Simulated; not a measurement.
# C₁₄H₈N₂: single points with varied inputs

Aim: run C₁₄H₈N₂ under a spread of inputs, and see what each costs and gives.

The runs use an electronic-structure code, Gaussian basis; the settings change from run to run.

4 further runs of the same task are left out: 4 that didn't finish. Runs told in other sessions of the task aren't counted.

## Step 1: The geometry

The structure was relaxed beforehand with PBE0-D4/def2-SVP.

SMILES `c1cc2ncc3ccc4nccc(c2c1)c34`, 24 atoms, charge 0, spin multiplicity 1.

Atoms are counted from 1 here; the program's logs count them from 0.

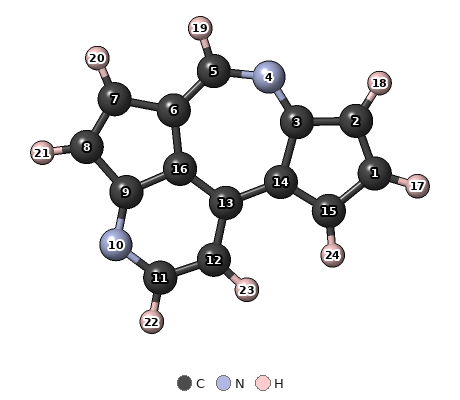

The geometry (carbon dark grey, nitrogen light blue, hydrogen pink); atoms are numbered from 1 in the order of the file.

Coordinates:

```
C    -3.6399   -0.0604   -0.4878
C    -3.1615   -1.2905   -0.1423
C    -1.7312   -1.1863    0.0317
N    -1.0290   -2.2259    0.3648
C     0.3068   -2.2985    0.5650
C     1.2563   -1.3118    0.4713
C     2.6925   -1.5048    0.7129
C     3.3450   -0.3322    0.5361
C     2.3586    0.6926    0.1676
N     2.5867    1.9599   -0.0889
C     1.4954    2.6909   -0.4052
C     0.2074    2.1959   -0.4702
C    -0.0541    0.8253   -0.1952
C    -1.3727    0.2596   -0.2483
C    -2.5491    0.8882   -0.5537
C     1.0759    0.0729    0.1316
H    -4.6827    0.1896   -0.6887
H    -3.7093   -2.2206   -0.0065
H     0.6579   -3.3006    0.8412
H     3.1325   -2.4629    0.9910
H     4.4123   -0.1403    0.6394
H     1.6766    3.7493   -0.6208
H    -0.6084    2.8695   -0.7355
H    -2.6660    1.9411   -0.8095
```

## Step 2: B97M-V/def2-SVPD

Options: finite nuclei.

in.yaml

```yaml
crystal:
  periodic: [false, false, false]
  atoms:
    - {symbol: C, position_ang: [-3.639929, -0.060438, -0.487786]}
    - {symbol: C, position_ang: [-3.161456, -1.290463, -0.142306]}
    - {symbol: C, position_ang: [-1.731244, -1.186253, 0.031725]}
    - {symbol: N, position_ang: [-1.028971, -2.225912, 0.364829]}
    - {symbol: C, position_ang: [0.306848, -2.298521, 0.564991]}
    - {symbol: C, position_ang: [1.256308, -1.311841, 0.471294]}
    - {symbol: C, position_ang: [2.692549, -1.504778, 0.712864]}
    - {symbol: C, position_ang: [3.344999, -0.332241, 0.536107]}
    - {symbol: C, position_ang: [2.358615, 0.692608, 0.167571]}
    - {symbol: N, position_ang: [2.586720, 1.959915, -0.088948]}
    - {symbol: C, position_ang: [1.495363, 2.690938, -0.405180]}
    - {symbol: C, position_ang: [0.207374, 2.195881, -0.470208]}
    - {symbol: C, position_ang: [-0.054079, 0.825332, -0.195160]}
    - {symbol: C, position_ang: [-1.372747, 0.259568, -0.248309]}
    - {symbol: C, position_ang: [-2.549064, 0.888166, -0.553700]}
    - {symbol: C, position_ang: [1.075867, 0.072914, 0.131615]}
    - {symbol: H, position_ang: [-4.682707, 0.189574, -0.688678]}
    - {symbol: H, position_ang: [-3.709255, -2.220601, -0.006476]}
    - {symbol: H, position_ang: [0.657870, -3.300565, 0.841179]}
    - {symbol: H, position_ang: [3.132465, -2.462864, 0.991043]}
    - {symbol: H, position_ang: [4.412255, -0.140324, 0.639366]}
    - {symbol: H, position_ang: [1.676635, 3.749342, -0.620834]}
    - {symbol: H, position_ang: [-0.608433, 2.869497, -0.735547]}
    - {symbol: H, position_ang: [-2.665974, 1.941086, -0.809472]}
basis:
  gaussian: {orbitals: def2-SVPD, nuclear_model: gaussian}
hamiltonian: {xc: {name: B97M-V}}
```

The run is started by

```
dft run in.yaml --threads 4 --pin off --events-out ev --progress --plain --max-ram 6963MiB
```

What it wrote:

```text
Functional definition: B97M-V
  name "B97M-V"
  cite "Mardirossian & Head-Gordon, J. Chem. Phys. 142, 074111 (2015) doi:10.1063/1.4907719"
  cite "Becke, J. Chem. Phys. 107, 8554 (1997) doi:10.1063/1.475007"
  cite "Vydrov & Van Voorhis, J. Chem. Phys. 133, 244103 (2010) doi:10.1063/1.3521275"
  # Of w^i u^j: cxij and so on, Table III.
  parameter cx00 = 1.000
  parameter cx01 = 1.308
  parameter cx02 = 1.901
  parameter cx10 = 0.416
  parameter cx11 = 3.070
  parameter css00 = 1.000
  parameter css02 = -1.855
  parameter css10 = -5.668
  parameter css32 = -20.497
  parameter css42 = -20.364
  parameter cos00 = 1.000
  parameter cos01 = 1.573
  parameter cos03 = -6.298
  parameter cos10 = 2.535
  parameter cos32 = -6.427
  parameter b = 6.0
  parameter c = 0.01
  gx(w, u) = cx00 + cx01*u + cx02*u^2 + (cx10 + cx11*u)*w
  gss(w, u) = css00 + css02*u^2 + css10*w + (css32*w^3 + css42*w^4)*u^2
  gos(w, u) = cos00 + cos01*u + cos03*u^3 + cos10*w + cos32*w^3*u^2
  exchange = spin_sum(e_x_unif_s*gx(b97_w, b97_u_x))
  correlation = spin_sum(e_c_pw_mod_same_spin*gss(b97_w, b97_u_same))
      + integral(e_c_pw_mod_opposite_spin*gos(b97_w_opposite, b97_u_opposite)) + vv10(b, c)
3228 factors; their error is unknown
mean field evaluation 1: about -17601.7572 eV, gradient 6.9e1 eV
mean field evaluation 2: about -17597.3171 eV, gradient 8.1e1 eV
mean field evaluation 4: about -17614.1037 eV, gradient 1.4e1 eV
mean field evaluation 8: about -17614.7067 eV, gradient 2.3e-1 eV
mean field evaluation 16: about -17614.4384 eV, gradient 1.7e-2 eV
mean field -17614.43841244 eV, -647.3186721621 hartree, gradient 3.4e-5 eV, S^2 0.000000; 0 other end points of the search recorded, 0 dependent functions left out
reference -17614.43850430 eV, -647.3186755377 hartree; 53, 53 occupied and 331, 331 virtual orbitals, 3228 factors
Total energy: -17614.43850430 eV, -647.3186755377 hartree
```

Run time: 70 s. Hardware: 4 threads of Arm Neoverse V1, shared host; peak memory 1.2 GiB.

## Step 3: wB97X/6-31++G**

Set apart from the defaults: atoms shaken by 0.08 Å, the search for lower states set to full.

in.yaml

```yaml
crystal:
  periodic: [false, false, false]
  atoms:
    - {symbol: C, position_ang: [-3.645226, -0.048671, -0.466532]}
    - {symbol: C, position_ang: [-3.177918, -1.275935, -0.203823]}
    - {symbol: C, position_ang: [-1.813275, -1.226630, -0.084748]}
    - {symbol: N, position_ang: [-0.949822, -2.191121, 0.401982]}
    - {symbol: C, position_ang: [0.372865, -2.125364, 0.664226]}
    - {symbol: C, position_ang: [1.306181, -1.255350, 0.441614]}
    - {symbol: C, position_ang: [2.703147, -1.533844, 0.822354]}
    - {symbol: C, position_ang: [3.424413, -0.336969, 0.480054]}
    - {symbol: C, position_ang: [2.379550, 0.827234, 0.153783]}
    - {symbol: N, position_ang: [2.663456, 1.945765, -0.062717]}
    - {symbol: C, position_ang: [1.755803, 2.796960, -0.533671]}
    - {symbol: C, position_ang: [0.148398, 2.163466, -0.463196]}
    - {symbol: C, position_ang: [-0.081480, 0.815251, -0.040065]}
    - {symbol: C, position_ang: [-1.376336, 0.398628, -0.129023]}
    - {symbol: C, position_ang: [-2.507354, 1.029882, -0.507326]}
    - {symbol: C, position_ang: [1.048596, 0.201765, 0.090525]}
    - {symbol: H, position_ang: [-4.816860, 0.229759, -0.688150]}
    - {symbol: H, position_ang: [-3.789122, -2.208895, 0.068333]}
    - {symbol: H, position_ang: [0.657072, -3.297168, 0.848046]}
    - {symbol: H, position_ang: [3.289846, -2.534204, 1.087438]}
    - {symbol: H, position_ang: [4.466496, -0.198276, 0.510146]}
    - {symbol: H, position_ang: [1.549015, 3.547693, -0.701596]}
    - {symbol: H, position_ang: [-0.502255, 3.019756, -0.681041]}
    - {symbol: H, position_ang: [-2.725085, 1.926473, -0.666476]}
basis:
  gaussian: {orbitals: "6-31++G**"}
hamiltonian: {xc: {name: wB97X}}
scf: {lower_state_search: full}
output: {forces: true}
```

Same command.

What it wrote, shortened:

```text
Functional definition: wB97X
  name "wB97X"
  cite "Chai & Head-Gordon, J. Chem. Phys. 128, 084106 (2008) doi:10.1063/1.2834918"
  cite "Becke, J. Chem. Phys. 107, 8554 (1997) doi:10.1063/1.475007"
[...]
  # The coefficients of nought are those of the uniform gas.
[...]
      + exact_x_lr(omega)
[...]
      + integral(e_c_pw_opposite_spin*poly(b97_u_opposite, 1, cos1, cos2, cos3, cos4))
3139 factors; integrals over basis functions are off by at most 1.5e-3 eV
836 factors; integrals over basis functions are off by at most 1.1e-5 eV
[...]
a density is far from that of the atoms, so the factors are made again for it
3225 factors; integrals over basis functions are off by at most 1.1e-3 eV
838 factors; integrals over basis functions are off by at most 1.1e-5 eV
[...]
Atom 14 at    -2.507354     1.029882    -0.507326 Å, force    -0.541758   -10.130620     2.132022 eV/Å
Atom 15 at     1.048596     0.201765     0.090525 Å, force     7.111183    -5.460010     2.150240 eV/Å
Atom 16 at    -4.816860     0.229759    -0.688150 Å, force     3.270977    -0.739999     0.787121 eV/Å
Atom 17 at    -3.789122    -2.208895     0.068333 Å, force     0.995798     1.534435    -0.852453 eV/Å
Atom 18 at     0.657072    -3.297168     0.848046 Å, force     0.063632     3.135412     0.225345 eV/Å
Atom 19 at     3.289846    -2.534204     1.087438 Å, force    -2.003105     2.198819    -0.601521 eV/Å
Atom 20 at     4.466496    -0.198276     0.510146 Å, force     1.266025     0.334699     0.102688 eV/Å
Atom 21 at     1.549015     3.547693    -0.701596 Å, force    -3.814524    25.007998    -5.435801 eV/Å
Atom 22 at    -0.502255     3.019756    -0.681041 Å, force    -0.566186    -0.930860     0.031820 eV/Å
Atom 23 at    -2.725085     1.926473    -0.666476 Å, force    -1.547566     8.046468    -1.446018 eV/Å
Dipole moment:    -0.384400     0.245825    -0.112318 e Å
```

Wall time 1.7 min (4 threads of Arm Neoverse V1, shared host); peak memory 2.7 GiB.

Largest force 29.365 eV/Å, dipole 2.26 D.

## Step 4: r2SCAN/def2-mTZVPP

This run has unrestricted orbitals, D3(BJ) with three-body dispersion.

in.yaml

```yaml
crystal:
  periodic: [false, false, false]
  atoms:
    - {symbol: C, position_ang: [-3.639929, -0.060438, -0.487786]}
    - {symbol: C, position_ang: [-3.161456, -1.290463, -0.142306]}
    - {symbol: C, position_ang: [-1.731244, -1.186253, 0.031725]}
    - {symbol: N, position_ang: [-1.028971, -2.225912, 0.364829]}
    - {symbol: C, position_ang: [0.306848, -2.298521, 0.564991]}
    - {symbol: C, position_ang: [1.256308, -1.311841, 0.471294]}
    - {symbol: C, position_ang: [2.692549, -1.504778, 0.712864]}
    - {symbol: C, position_ang: [3.344999, -0.332241, 0.536107]}
    - {symbol: C, position_ang: [2.358615, 0.692608, 0.167571]}
    - {symbol: N, position_ang: [2.586720, 1.959915, -0.088948]}
    - {symbol: C, position_ang: [1.495363, 2.690938, -0.405180]}
    - {symbol: C, position_ang: [0.207374, 2.195881, -0.470208]}
    - {symbol: C, position_ang: [-0.054079, 0.825332, -0.195160]}
    - {symbol: C, position_ang: [-1.372747, 0.259568, -0.248309]}
    - {symbol: C, position_ang: [-2.549064, 0.888166, -0.553700]}
    - {symbol: C, position_ang: [1.075867, 0.072914, 0.131615]}
    - {symbol: H, position_ang: [-4.682707, 0.189574, -0.688678]}
    - {symbol: H, position_ang: [-3.709255, -2.220601, -0.006476]}
    - {symbol: H, position_ang: [0.657870, -3.300565, 0.841179]}
    - {symbol: H, position_ang: [3.132465, -2.462864, 0.991043]}
    - {symbol: H, position_ang: [4.412255, -0.140324, 0.639366]}
    - {symbol: H, position_ang: [1.676635, 3.749342, -0.620834]}
    - {symbol: H, position_ang: [-0.608433, 2.869497, -0.735547]}
    - {symbol: H, position_ang: [-2.665974, 1.941086, -0.809472]}
basis:
  gaussian: {orbitals: def2-mTZVPP}
magnetization: {spin_polarized: true, initial_magnetization: 0}
hamiltonian: {xc: {name: r2SCAN}, dispersion: d3bjatm}
output: {forces: true}
```

Same command.

What it wrote, shortened:

```text
Functional definition: r2SCAN
  name "r2SCAN"
  cite "Furness, Kaplan, Ning, Perdew & Sun, J. Phys. Chem. Lett. 11, 8208 (2020) doi:10.1021/acs.jpclett.0c02405"
  cite "Furness, Kaplan, Ning, Perdew & Sun, J. Phys. Chem. Lett. 11, 9248 (2020) doi:10.1021/acs.jpclett.0c03077"
  parent r2scan
[...]
3348 factors; their error is unknown
[...]
mean field -17621.69085288 eV, -647.5851944322 hartree, gradient 3.8e-5 eV, S^2 0.000000; 4 other end points of the search recorded, 0 dependent functions left out
[...]
reference -17621.69086942 eV, -647.5851950400 hartree; 53, 53 occupied and 301, 301 virtual orbitals, 3348 factors
Total energy: -17621.98033881 eV, -647.5958328441 hartree
Atom 0 at    -3.639929    -0.060438    -0.487786 Å, force    -0.197490     0.141432    -0.064342 eV/Å
Atom 1 at    -3.161456    -1.290463    -0.142306 Å, force     0.041002    -0.275808     0.073693 eV/Å
[...]
Atom 14 at    -2.549064     0.888166    -0.553700 Å, force    -0.112410     0.239211    -0.066985 eV/Å
Atom 15 at     1.075867     0.072914     0.131615 Å, force    -0.015365    -0.103606     0.022207 eV/Å
Atom 16 at    -4.682707     0.189574    -0.688678 Å, force     0.275402    -0.057525     0.051418 eV/Å
Atom 17 at    -3.709255    -2.220601    -0.006476 Å, force     0.135643     0.250390    -0.037532 eV/Å
Atom 18 at     0.657870    -3.300565     0.841179 Å, force    -0.123416     0.217974    -0.066664 eV/Å
Atom 19 at     3.132465    -2.462864     0.991043 Å, force    -0.116757     0.243867    -0.071176 eV/Å
Atom 20 at     4.412255    -0.140324     0.639366 Å, force    -0.270432    -0.055352    -0.024614 eV/Å
Atom 21 at     1.676635     3.749342    -0.620834 Å, force    -0.012010    -0.281569     0.063260 eV/Å
Atom 22 at    -0.608433     2.869497    -0.735547 Å, force     0.189045    -0.151837     0.060539 eV/Å
Atom 23 at    -2.665974     1.941086    -0.809472 Å, force     0.007233    -0.274325     0.063084 eV/Å
Dipole moment:    -0.230359     0.024989    -0.037613 e Å
```

It took 2.4 min on 4 threads of Arm Neoverse V1, shared host; peak memory 2.6 GiB.

Largest force 0.554 eV/Å, dipole 1.13 D, ⟨S²⟩ 0.000.

## Step 5: The runs in one table

| level | charge | multiplicity | geometry | functions | energy (eV) | time |
| --- | --- | --- | --- | --- | --- | --- |
| B97M-V/def2-SVPD | 0 | 1 | relaxed | 384 | -17614.439 | 70 s |
| wB97X/6-31++G** | 0 | 1 | shaken | 352 | -17611.829 | 1.7 min |
| r2SCAN/def2-mTZVPP | 0 | 1 | relaxed | 354 | -17621.980 | 2.4 min |

## Step 6: What came out

```
                                         quantity                        value
                                             runs                            3
                                         quickest       B97M-V/def2-SVPD, 70 s
                                          slowest  r2SCAN/def2-mTZVPP, 2.4 min
spread of total energies, same state and geometry                       7.5 eV
```

In words: r2SCAN/def2-mTZVPP took 2 times as long as B97M-V/def2-SVPD. The jobs differ in tasks and options as well as level. Total energies at one charge and spin differ by 8 eV between levels, so only differences within one level mean anything. At the PBE0-D4/def2-SVP geometry and in the same state, the sound runs without point charges leave forces up to 0.55 eV/Å (r2SCAN/def2-mTZVPP), against 29.4 eV/Å where the atoms were moved.
